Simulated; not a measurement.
# Gd₂SbO₂: which moments are parallel?

Gd₂SbO₂ in the monoclinic space group C2/m. Collinear spins, PBEsol+U. Arrows show the moments; their direction in space is only a way to draw them. Other atoms are drawn small. Thin lines mark a cell that repeats in the calculation.

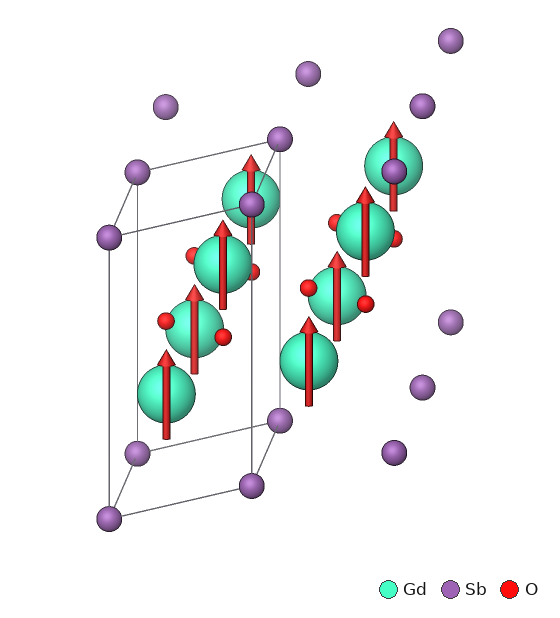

The Gd atoms carry 6.82 μB each, as the program attributes them to the atoms. All Gd moments point the same way: the order is ferromagnetic. Whether this order is the lowest in energy takes runs of other orders to tell.

Measured cost: 93 s on 2 threads of Arm Neoverse V2, shared host (cell relaxation, PBEsol+U, spin-polarised, Gd2SbO2, 5 atoms, k-mesh 8×8×4, cutoff 420 eV).
